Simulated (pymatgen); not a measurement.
# FeB₄: X-ray and neutron lines compared

FeB₄ (space group Pnnm, No. 58); a = 4.579 Å, b = 5.298 Å and c = 2.999 Å. Both patterns were computed from this one structure by kinematic theory, for X-rays of 0.4138 Å and neutrons of 1.5402 Å (nuclear scattering alone). The axis d doesn’t depend on the wavelength, so lines of the same planes stand at the same place.

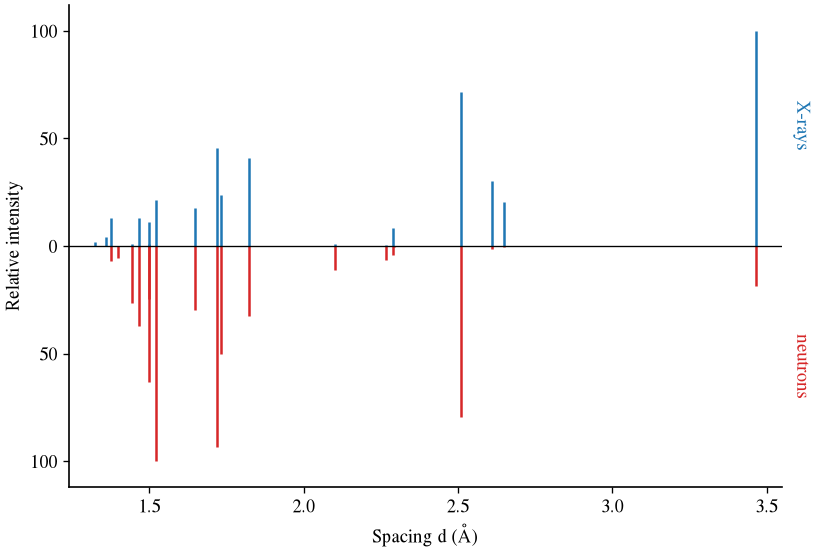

In the range that both cover, (110) (d = 3.464 Å) is the strongest line with X-rays and (031) (d = 1.522 Å) with neutrons. (031) goes from 21 % with X-rays to 100 % with neutrons. (110) goes from 100 % with X-rays to 18 % with neutrons. X-rays scatter from electrons, so Fe with 26 of them outweighs B with 5, and the atoms' scattering falls off towards small d. Neutrons scatter from nuclei, without such a fall-off, and with scattering lengths that have nothing to do with the number of electrons: 9.4 fm for Fe and 5.3 fm for B. The X-ray pattern was computed with B factors of 0.7 to 0.9 Å², the neutron pattern with the atoms at rest. Both patterns are scaled to their strongest line in the range shown; lines under about 0.5 % are missing.

Run times and hardware (pymatgen, FeB4), all on 1 thread of Arm Neoverse V2, shared host:

| run | wall time |
| --- | --- |
| X-ray powder pattern | 1.4 s |
| neutron powder pattern | 1.5 s |
